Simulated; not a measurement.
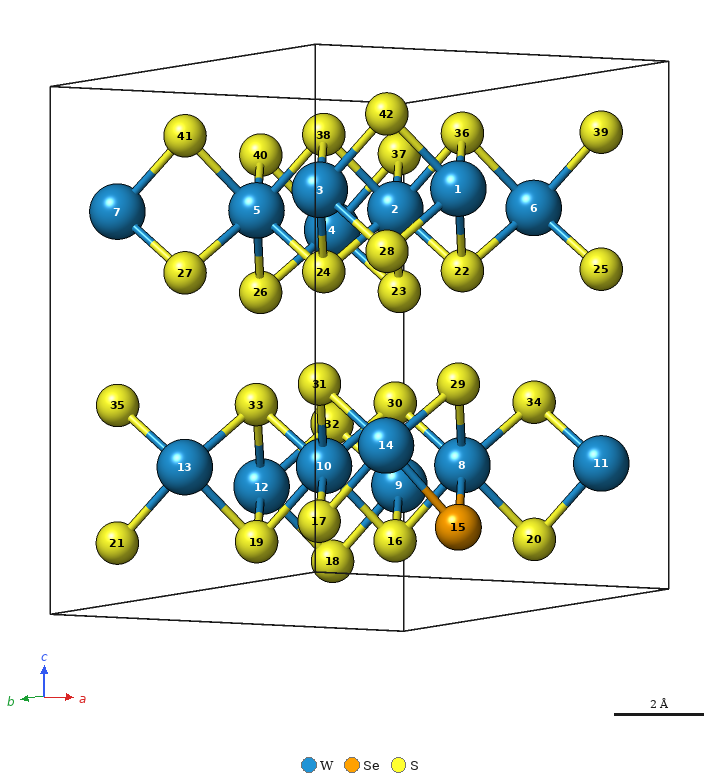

*The input geometry (ball-and-stick view of the cell of the calculation, seen at an oblique angle; atoms are numbered from 1 in the order of the input). An atom can appear more than once, as a periodic image.*

Near neighbours in the periodic cell (some may lie outside the picture): W has 6 S at 2.41 Å; W has 5 S at 2.41 Å and 1 Se at 2.54 Å; Se has 3 W at 2.54 Å; S has 3 W at 2.41 Å.

# Single-point calculation, with input and output: W$_{14}$SeS$_{27}$ (charge −1) (part 1 of 2)

System: W$_{14}$SeS$_{27}$ (defect cell, 42 atoms in the cell, total charge −1).
Method: DFT, PBE, dispersion d3bj, plane waves, PAW, spin-polarised.

The structure derives from a Materials Project entry. Figures and captions count atoms from 1; the log counts them from 0 in places.

### Input file
```yaml
crystal:
  lattice:
    - [-1.5770698836, -8.1946954965, 0.0]
    - [7.885349418, 2.7315651655, 0.0]
    - [0.0, 0.0, 12.1450302921]
  atoms:
    - { symbol: W, position: [0.4761904762, 0.0952380952, 0.7494643882] }
    - { symbol: W, position: [0.6198273373, 0.5242529231, 0.7493278131] }
    - { symbol: W, position: [0.1905336462, 0.2372514703, 0.7493408507] }
    - { symbol: W, position: [0.7615684429, 0.9516012341, 0.7493278131] }
    - { symbol: W, position: [0.3341771011, 0.6675678901, 0.7493408507] }
    - { symbol: W, position: [0.9038606813, 0.3808949253, 0.7493408507] }
    - { symbol: W, position: [0.0471756483, 0.8098601285, 0.7493278131] }
    - { symbol: W, position: [0.6689032064, 0.3367420061, 0.2510537526], spin: 0.25 }
    - { symbol: W, position: [0.8095238095, 0.7619047619, 0.2518610191] }
    - { symbol: W, position: [0.3816498244, 0.4761570758, 0.2514953523] }
    - { symbol: W, position: [0.9516501085, 0.189778747, 0.2514953523] }
    - { symbol: W, position: [0.5249816568, 0.902525365, 0.2510537526], spin: 0.25 }
    - { symbol: W, position: [0.0952714957, 0.6197784629, 0.2514953523] }
    - { symbol: W, position: [0.2346865654, 0.0464469146, 0.2510537526], spin: 0.25 }
    - { symbol: Se, position: [0.4761904762, 0.0952380952, 0.1077561942], spin: 0.25 }
    - { symbol: S, position: [0.6196528965, 0.525325132, 0.1210653551] }
    - { symbol: S, position: [0.1896648666, 0.2387609932, 0.1214855941] }
    - { symbol: S, position: [0.7628150927, 0.951775675, 0.1210653551] }
    - { symbol: S, position: [0.3326675782, 0.6651895876, 0.1214855941] }
    - { symbol: S, position: [0.9062389838, 0.3817637048, 0.1214855941] }
    - { symbol: S, position: [0.0461034394, 0.8086134787, 0.1210653551] }
    - { symbol: S, position: [0.6662790785, 0.3332386674, 0.619172247] }
    - { symbol: S, position: [0.8095238095, 0.7619047619, 0.6188739345] }
    - { symbol: S, position: [0.3807879619, 0.4758250136, 0.6195923546] }
    - { symbol: S, position: [0.9521799088, 0.1906406095, 0.6195923546] }
    - { symbol: S, position: [0.524102446, 0.9051494929, 0.619172247] }
    - { symbol: S, position: [0.0956035579, 0.6192486626, 0.6195923546] }
    - { symbol: S, position: [0.238189904, 0.0473261254, 0.619172247] }
    - { symbol: S, position: [0.4761904762, 0.0952380952, 0.3787799711] }
    - { symbol: S, position: [0.6190663682, 0.5237360037, 0.3819545291] }
    - { symbol: S, position: [0.1903915474, 0.2383173361, 0.3813221059] }
    - { symbol: S, position: [0.7618124927, 0.9523622033, 0.3819545291] }
    - { symbol: S, position: [0.3331112354, 0.6663599256, 0.3813221059] }
    - { symbol: S, position: [0.9050686458, 0.381037024, 0.3813221059] }
    - { symbol: S, position: [0.0476925677, 0.8096160787, 0.3819545291] }
    - { symbol: S, position: [0.6667674684, 0.3338790233, 0.8793936917] }
    - { symbol: S, position: [0.8095238095, 0.7619047619, 0.8798995704] }
    - { symbol: S, position: [0.380799923, 0.4758209394, 0.879251328] }
    - { symbol: S, position: [0.9521638735, 0.1906286485, 0.879251328] }
    - { symbol: S, position: [0.524254412, 0.904661103, 0.8793936917] }
    - { symbol: S, position: [0.0956076321, 0.6192646979, 0.879251328] }
    - { symbol: S, position: [0.2375495481, 0.0471741594, 0.8793936917] }
  host:
    lattice:
      - [3.1541397672, 0.0, 0.0]
      - [-1.5770698836, 2.7315651655, 0.0]
      - [0.0, 0.0, 12.1450302921]
    atoms:
      - { symbol: W, position: [0.3333333333, 0.6666666667, 0.7501964938] }
      - { symbol: W, position: [0.6666666667, 0.3333333333, 0.2498035062] }
      - { symbol: S, position: [0.3333333333, 0.6666666667, 0.1201425056] }
      - { symbol: S, position: [0.6666666667, 0.3333333333, 0.6205429627] }
      - { symbol: S, position: [0.3333333333, 0.6666666667, 0.3794570373] }
      - { symbol: S, position: [0.6666666667, 0.3333333333, 0.8798574944] }
total_charge: -1
basis:
  xc_grid: 2
kpoints:
  mp_grid: { grid: [2, 2, 2], shift: [0.0, 0.0, 0.0] }
hamiltonian:
  xc: pbe
  dispersion: d3bj
scf:
  occupations: { method: gaussian, width: 0.01 }
output:
  forces: true
  eigenvalues: true
magnetization:
  spin_polarized: true
accuracy: high
```

Run as:
```bash
dft run input.yaml --threads 4 --pin off --max-ram 10240MiB --backend cpu --events-out ev --progress --plain --runs-dir out
```

### Output
```
Engine: dft, aarch64-unknown-linux-gnu
Pseudopotentials: kind: paw
Pseudopotential: W, paw, valence charge 14, recommended cutoff 420 eV (normal), W.paw
Pseudopotential: Se, paw, valence charge 16, recommended cutoff 420 eV (normal), Se.paw
Pseudopotential: S, paw, valence charge 6, recommended cutoff 420 eV (normal), S.paw
Functional definition: PBE
  parameter kappa = 0.804
  parameter beta = 0.06672455060314922
  exchange = pbe_x(kappa = kappa, mu = beta*pi^2/3)
  correlation = pbe_c(beta = beta)
Crystal: 42 atoms, lattice volume = 732.469 Å³
Basis set: ecut = 420 eV, 14321 PW (Γ), exchange–correlation on 128×128×192 points (8 copies of the dense FFT grid, shifted against one another)
Bands: 230, of which v1, the nominal top of the filled ones, is band 188 counted from 1 (187 counted from 0)
Symmetry: 3 space group operations
Space group: P3 (ITA 143), of the structure as read, at distance tolerance 9.0e-5 Å
Magnetic group: BNS 143.1 (UNI 1231), of the structure as read, at distance tolerance 9.0e-5 Å
k-points: 4 of 8
Non-local potential: W, projectors of the file, l = 0: 3, l = 1: 2, l = 2: 2, l = 3: 1
Non-local potential: Se, projectors of the file, l = 0: 2, l = 1: 2, l = 2: 3, l = 3: 1
Non-local potential: S, projectors of the file, l = 0: 2, l = 1: 2, l = 2: 2
PAW form: soft (Blöchl's): semilocal exchange-correlation on the pseudo side does not see the compensation charge
PAW one-centre angular grid: W, 590 points (default); XC on 64 Gauss nodes
PAW one-centre angular grid: Se, 590 points (default); XC on 64 Gauss nodes
PAW one-centre angular grid: S, 110 points (default); XC on 64 Gauss nodes
Initial density: superposition of atomic densities (chi_scale 0.1, normalization cell)
Starting moments: Σ|m| = 1 μB on 4 of 42 sites
Initial wavefunctions: pseudopotential atomic-orbital guess
Functional: x = pbe(κ = 0.804, μ = 0.2195149727645171), c = pbe(β = 0.06672455060314922)
SCF iter   1: F=—  HF=-175256.084739 eV  |F-HF|=—  |Δ(HF+E_count)|=         —  Δρ=2.51e-2 (↑2.51e-2 ↓2.45e-2)  dr2=2.02e1  dr2_m=3.35e-2  M=0.431 μB ∫|m|=0.457 μB  β_m=0.30  ethr=3.10e-3  ⟨swp⟩=6.0  Hψ=7440  notcnv=0  defer=44
Mixer restart at iter 1: flushing history
preconditioner: auto → Kerker (q_TF=auto, 2.440 Å⁻¹)  [metal: Δε(μ)=0.001 eV  Ē_g=8.815 eV  σ=0.010 eV  W_gap=0.08  n_scr=182 (ndim 8)  ℏωp=21.8 eV  f_vac=0.000  D(μ)=96.36/eV (n_scr^D=1458)]
spin=Collinear: Kerker preconditioning applied to the charge; magnetization (m = ρ↑ − ρ↓) channel mixes plain (no charge-response kernel on spin).
SCF iter   2: F=—  HF=-175252.620538 eV  |F-HF|=—  |Δ(HF+E_count)|=    3.46e0  Δρ=1.71e-2 (↑1.71e-2 ↓1.65e-2)  dr2=8.88e0  dr2_m=2.03e-2  M=0.118 μB ∫|m|=0.182 μB  β_m=0.55  ethr=3.10e-3  ⟨swp⟩=2.0  Hψ=2188  notcnv=0  defer=266
preconditioner: auto → Resta (q_TF=auto, 2.440 Å⁻¹)  ε∞=7.4  [insulator: Δε(μ)=0.028 eV  Ē_g=8.651 eV  σ=0.010 eV  W_gap=0.53  n_scr=182 (ndim 8)  ℏωp=21.8 eV  f_vac=0.000  D(μ)=37.31/eV (n_scr^D=328)  ε∞_Penn≈7.4]
spin=Collinear: Resta preconditioning applied to the charge; magnetization (m = ρ↑ − ρ↓) channel mixes plain (no charge-response kernel on spin).
SCF iter   3: F=—  HF=-175250.397805 eV  |F-HF|=—  |Δ(HF+E_count)|=    2.22e0  Δρ=5.11e-3 (↑5.02e-3 ↓5.11e-3)  dr2=9.65e-1  dr2_m=9.69e-4  M=0.034 μB ∫|m|=0.062 μB  β_m=0.66  ethr=2.37e-3  ⟨swp⟩=2.1  Hψ=2716  notcnv=0  defer=266
SCF iter   4: F=—  HF=-175250.460181 eV  |F-HF|=—  |Δ(HF+E_count)|=   6.24e-2  Δρ=1.54e-3 (↑1.54e-3 ↓1.54e-3)  dr2=1.44e-1  dr2_m=1.98e-5  M=0.012 μB ∫|m|=0.024 μB  β_m=0.74  ethr=2.57e-4  ⟨swp⟩=3.2  Hψ=2939  notcnv=0  defer=244
SCF iter   5: F=—  HF=-175250.468823 eV  |F-HF|=—  |Δ(HF+E_count)|=   8.64e-3  Δρ=9.57e-4 (↑9.57e-4 ↓9.57e-4)  dr2=7.30e-2  dr2_m=2.15e-6  M=0.016 μB ∫|m|=0.018 μB  β_m=0.70  ethr=3.85e-5  ⟨swp⟩=3.0  Hψ=2698  notcnv=0  defer=244
SCF iter   6: F=—  HF=-175250.470069 eV  |F-HF|=—  |Δ(HF+E_count)|=   1.25e-3  Δρ=4.44e-4 (↑4.44e-4 ↓4.43e-4)  dr2=1.14e-2  dr2_m=1.26e-6  M=0.017 μB ∫|m|=0.017 μB  β_m=0.85  ethr=1.95e-5  ⟨swp⟩=3.0  Hψ=2628  notcnv=0  defer=244
SCF iter   7: F=—  HF=-175250.475310 eV  |F-HF|=—  |Δ(HF+E_count)|=   5.24e-3  Δρ=2.35e-4 (↑2.35e-4 ↓2.35e-4)  dr2=5.30e-3  dr2_m=1.31e-7  M=0.018 μB ∫|m|=0.018 μB  β_m=0.75  ethr=3.04e-6  ⟨swp⟩=2.4  Hψ=2784  notcnv=0  defer=244
SCF iter   8: F=—  HF=-175250.475437 eV  |F-HF|=—  |Δ(HF+E_count)|=   1.26e-4  Δρ=8.11e-5 (↑8.11e-5 ↓8.00e-5)  dr2=3.35e-4  dr2_m=5.03e-8  M=0.019 μB ∫|m|=0.019 μB  β_m=0.85  ethr=1.41e-6  ⟨swp⟩=2.0  Hψ=2520  notcnv=0  defer=244
SCF iter   9: F=—  HF=-175250.475811 eV  |F-HF|=—  |Δ(HF+E_count)|=   3.74e-4  Δρ=3.55e-5 (↑3.55e-5 ↓3.48e-5)  dr2=8.94e-5  dr2_m=3.13e-8  M=0.020 μB ∫|m|=0.021 μB  β_m=0.86  ethr=8.93e-8  ⟨swp⟩=2.0  Hψ=3236  notcnv=0  defer=244
SCF iter  10: F=—  HF=-175250.475855 eV  |F-HF|=—  |Δ(HF+E_count)|=   4.46e-5  Δρ=2.00e-5 (↑2.00e-5 ↓2.00e-5)  dr2=3.82e-5  dr2_m=2.99e-8  M=0.021 μB ∫|m|=0.022 μB  β_m=0.79  ethr=2.39e-8  ⟨swp⟩=2.0  Hψ=3234  notcnv=0  defer=244
SCF iter  11: F=—  HF=-175250.475859 eV  |F-HF|=—  |Δ(HF+E_count)|=   4.18e-6  Δρ=8.64e-6 (↑8.64e-6 ↓8.64e-6)  dr2=5.90e-6  dr2_m=2.83e-8  M=0.023 μB ∫|m|=0.023 μB  β_m=0.72  ethr=1.02e-8  ⟨swp⟩=2.0  Hψ=2626  notcnv=0  defer=244
SCF iter  12: F=—  HF=-175250.475860 eV  |F-HF|=—  |Δ(HF+E_count)|=   1.17e-6  Δρ=4.63e-6 (↑4.01e-6 ↓4.63e-6)  dr2=6.34e-7  dr2_m=3.00e-8  M=0.023 μB ∫|m|=0.024 μB  β_m=0.81  ethr=1.57e-9  ⟨swp⟩=2.0  Hψ=3234  notcnv=0  defer=244
SCF iter  13: F=—  HF=-175250.475861 eV  |F-HF|=—  |Δ(HF+E_count)|=   1.01e-6  Δρ=2.95e-6 (↑2.69e-6 ↓2.95e-6)  dr2=2.16e-7  dr2_m=3.34e-8  M=0.025 μB ∫|m|=0.025 μB  β_m=0.90  ethr=1.69e-10  ⟨swp⟩=2.0  Hψ=2832  notcnv=0  defer=244
SCF iter  14: F=—  HF=-175250.475862 eV  |F-HF|=—  |Δ(HF+E_count)|=   1.49e-7  Δρ=2.74e-6 (↑2.71e-6 ↓2.74e-6)  dr2=1.44e-7  dr2_m=3.73e-8  M=0.026 μB ∫|m|=0.027 μB  β_m=0.89  ethr=5.76e-11  ⟨swp⟩=2.0  Hψ=3237  notcnv=0  defer=244
SCF iter  15: F=—  HF=-175250.475862 eV  |F-HF|=—  |Δ(HF+E_count)|=   6.78e-8  Δρ=2.76e-6 (↑2.76e-6 ↓2.48e-6)  dr2=5.80e-8  dr2_m=4.20e-8  M=0.028 μB ∫|m|=0.029 μB  β_m=0.95  ethr=3.84e-11  ⟨swp⟩=2.0  Hψ=3234  notcnv=0  defer=244
SCF iter  16: F=—  HF=-175250.475862 eV  |F-HF|=—  |Δ(HF+E_count)|=   8.82e-8  Δρ=3.07e-6 (↑2.46e-6 ↓3.07e-6)  dr2=5.28e-8  dr2_m=4.83e-8  M=0.030 μB ∫|m|=0.031 μB  β_m=0.97  ethr=1.55e-11  ⟨swp⟩=2.0  Hψ=3218  notcnv=0  defer=244
SCF iter  17: F=—  HF=-175250.475862 eV  |F-HF|=—  |Δ(HF+E_count)|=   7.29e-8  Δρ=2.85e-6 (↑2.85e-6 ↓2.83e-6)  dr2=6.49e-9  dr2_m=5.37e-8  M=0.032 μB ∫|m|=0.033 μB  β_m=0.99  ethr=1.41e-11  ⟨swp⟩=2.0  Hψ=3083  notcnv=0  defer=244
SCF iter  18: F=-175250.475862 eV  HF=-175250.475862 eV  |F-HF|=8.70e-9  |Δ(HF+E_count)|=   2.77e-7  Δρ=3.35e-6 (↑3.35e-6 ↓3.28e-6)  dr2=3.99e-8  dr2_m=7.17e-8  M=0.038 μB ∫|m|=0.039 μB  β_m=0.89  ethr=1.73e-12  ⟨swp⟩=3.0  Hψ=4370  notcnv=0  defer=244
SCF iter  19: F=-175250.475863 eV  HF=-175250.475863 eV  |F-HF|=6.04e-8  |Δ(HF+E_count)|=   5.24e-7  Δρ=3.97e-6 (↑3.88e-6 ↓3.97e-6)  dr2=1.03e-8  dr2_m=1.03e-7  M=0.047 μB ∫|m|=0.049 μB  β_m=0.94  ethr=1.73e-12  ⟨swp⟩=4.0  Hψ=5400  notcnv=0  defer=244
SCF iter  20: F=-175250.475864 eV  HF=-175250.475864 eV  |F-HF|=8.94e-8  |Δ(HF+E_count)|=   1.05e-6  Δρ=4.71e-6 (↑4.70e-6 ↓4.71e-6)  dr2=1.21e-8  dr2_m=1.48e-7  M=0.063 μB ∫|m|=0.065 μB  β_m=0.97  ethr=1.73e-12  ⟨swp⟩=4.0  Hψ=5618  notcnv=0  defer=244
SCF iter  21: F=-175250.475866 eV  HF=-175250.475866 eV  |F-HF|=1.02e-7  |Δ(HF+E_count)|=   1.91e-6  Δρ=5.01e-6 (↑4.91e-6 ↓5.01e-6)  dr2=1.26e-8  dr2_m=1.64e-7  M=0.087 μB ∫|m|=0.089 μB  β_m=0.93  ethr=1.73e-12  ⟨swp⟩=4.0  Hψ=5882  notcnv=0  defer=244
SCF iter  22: F=-175250.475868 eV  HF=-175250.475868 eV  |F-HF|=2.17e-8  |Δ(HF+E_count)|=   2.41e-6  Δρ=2.31e-6 (↑1.89e-6 ↓2.31e-6)  dr2=1.09e-8  dr2_m=2.78e-8  M=0.123 μB ∫|m|=0.126 μB  β_m=0.96  ethr=1.73e-12  ⟨swp⟩=5.0  Hψ=6666  notcnv=0  defer=244
SCF iter  23: F=-175250.475868 eV  HF=-175250.475868 eV  |F-HF|=1.29e-8  |Δ(HF+E_count)|=   1.66e-8  Δρ=2.27e-6 (↑2.27e-6 ↓2.25e-6)  dr2=9.16e-9  dr2_m=3.35e-8  M=0.122 μB ∫|m|=0.126 μB  β_m=0.98  ethr=1.73e-12  ⟨swp⟩=2.0  Hψ=3350  notcnv=0  defer=244
SCF iter  24: F=-175250.475868 eV  HF=-175250.475868 eV  |F-HF|=7.86e-9  |Δ(HF+E_count)|=   2.39e-7  Δρ=7.17e-7 (↑6.85e-7 ↓7.17e-7)  dr2=1.03e-8  dr2_m=2.58e-9  M=0.136 μB ∫|m|=0.140 μB  β_m=0.85  ethr=1.73e-12  ⟨swp⟩=4.0  Hψ=5734  notcnv=0  defer=244
SCF iter  25: F=-175250.475868 eV  HF=-175250.475868 eV  |F-HF|=1.54e-9  |Δ(HF+E_count)|=   9.90e-9  Δρ=6.55e-7 (↑6.52e-7 ↓6.55e-7)  dr2=1.14e-9  dr2_m=2.80e-9  M=0.137 μB ∫|m|=0.141 μB  β_m=0.90  ethr=1.73e-12  ⟨swp⟩=8.0  Hψ=7883  notcnv=0
SCF iter  26: F=-175250.475868 eV  HF=-175250.475868 eV  |F-HF|=4.07e-10  |Δ(HF+E_count)|=   1.60e-8  Δρ=3.66e-7 (↑3.47e-7 ↓3.66e-7)  dr2=1.40e-10  dr2_m=8.43e-10  M=0.132 μB ∫|m|=0.136 μB  β_m=0.85  ethr=1.00e-12  ⟨swp⟩=4.0  Hψ=5898  notcnv=0
SCF iter  27: F=-175250.475868 eV  HF=-175250.475868 eV  |F-HF|=8.73e-11  |Δ(HF+E_count)|=   4.45e-9  Δρ=1.18e-7 (↑1.12e-7 ↓1.18e-7)  dr2=6.26e-11  dr2_m=8.35e-11  M=0.134 μB ∫|m|=0.138 μB  ethr=1.00e-12  ⟨swp⟩=1.0  Hψ=6017  notcnv=0
SCF 1 converged in 27 iterations: F = -175250.475868 eV  dr2 = 6.26e-11
  greatest PAW one-centre occupation: 1.000 electrons in one spin orbital (limit 2), on the Se atom at site 14 (counted from 0), in its partial waves of l = 2
```

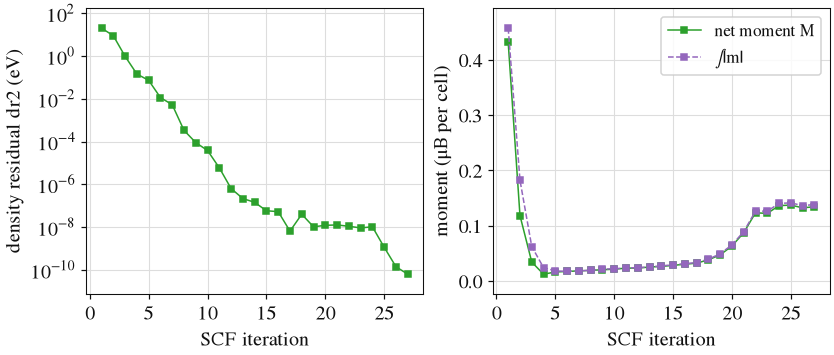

*Convergence of the self-consistent field: density residual dr2 and magnetic moment against the SCF iteration.*

The residual comes down, with one marked jump up, by a factor of about 6, at step 18. The net moment goes from 0.4 to 0.1 μB per cell.

```
at 5 of the mixer's solves, the last at iteration 21, it left a direction of its history that read negative out of its fit and stepped the other way along it
SCF converged after 27 iterations
Magnetization: 0.1340 μB (187.5670 up, 187.4330 down)
Absolute magnetization: 0.1384 μB (∫|ρ↑−ρ↓|, with the PAW one-centre terms)
Spin contamination: 0.0000 ħ² per cell (⟨S²⟩ above its minimum at these occupations)
Per-site moments (μB) at R_I (Å): [(0.0063882249071979, 0.9946695138450351), (0.006840089201835967, 0.9930017388655595), (0.0017895631396251043, 0.9923307391352232), (0.006840089201836108, 0.9930017388655593), (0.0017895631396252032, 0.9923307391352229), (0.0017895631396251683, 0.9923307391352232), (0.006840089201836065, 0.9930017388655595), (0.006950859852734914, 0.9921025495418145), (0.0028016354455050515, 0.993733820231909), (0.0027881080399424604, 0.9928770311946421), (0.0027881080399424496, 0.9928770311946421), (0.006950859852735018, 0.9921025495418144), (0.002788108039942505, 0.9928770311946422), (0.006950859852734957, 0.9921025495418144), (0.0011397486581348007, 1.0464604274348164), (0.00039864874594578147, 0.9921213631356617), (0.0007074537376773195, 0.9928770311946421), (0.0003986487459457297, 0.9921213631356618), (0.0007074537376774386, 0.9928770311946421), (0.0007074537376772839, 0.9928770311946422), (0.000398648745945802, 0.992121363135662), (0.0005340765762067096, 0.9934117661198948), (0.0006891438091828529, 0.9942763183997944), (0.0006184252175460212, 0.9940034129978456), (0.0006184252175459416, 0.9940034129978452), (0.0005340765762066398, 0.9934117661198942), (0.0006184252175459291, 0.9940034129978453), (0.0005340765762066566, 0.9934117661198942), (0.0009183329981156662, 0.9945648798556617), (0.00031916960211959117, 0.9921025495418145), (0.0006528185834319644, 0.9930320642153742), (0.00031916960211953745, 0.9921025495418144), (0.0006528185834319755, 0.9930320642153742), (0.0006528185834318689, 0.9930320642153744), (0.0003191696021196939, 0.9921025495418144), (0.0005550531147124943, 0.9923307391352232), (0.0007004574527558299, 0.9946645954566735), (0.0006313664468288955, 0.9945374237360061), (0.0006313664468288888, 0.9945374237360061), (0.0005550531147124863, 0.9923307391352229), (0.0006313664468289878, 0.9945374237360061), (0.0005550531147124903, 0.9923307391352232)]
Free energy (F): -175250.475868 eV
Harris-Foulkes:  -175250.475868 eV  (|F-HF|=8.73e-11)
Internal energy: -175250.473771 eV  (E = F + TS)
E sigma→0 (E₀):  -175250.474820 eV
Entropy (-TS):   -0.002097 eV (-0.050 meV/atom)
Fermi energy:    13.436292 eV
--- Per-component energies (eV) ---
  E_band       = -2785.899226
  E_kinetic    = 9376.005535
  E_local      = -25840.038990  (includes V_loc(G=0)·N_el)
  E_nonlocal   = 183.229418
  E_hartree    = 10505.162444
  E_xc         = -6495.416275
  E_vxc        = -5845.426218  (∫ρ·V_xc dr)
  E_paw        = -137997.205182  (= ΣΔE_a)
  E_vpaw       = -1669.992385  (= ΣTr[D̂ρ^β])
  E_aug_tail   = -0.001455  (compensation charges beyond the density's cutoff)
  E_ewald      = -24963.777945
  E_disp       = -18.431320  (pairwise vdW)
  E_smearing   = -0.002097  (= −TS)
  E_closure    = -0.000000  (closes the sum)
  E_deformation_potential = -18.276952  (in the stress; not in F)
  Σ components = -175250.475868   (vs F -175250.475868, Δ=0.00e0)
```

Run time: the run behind this (42 atoms in its input) took 1.8 min (wall time) on 4 threads of Arm Neoverse V2, with a peak memory of 3.6 GiB. The machine was shared, so the time is rough. The program was a development build.
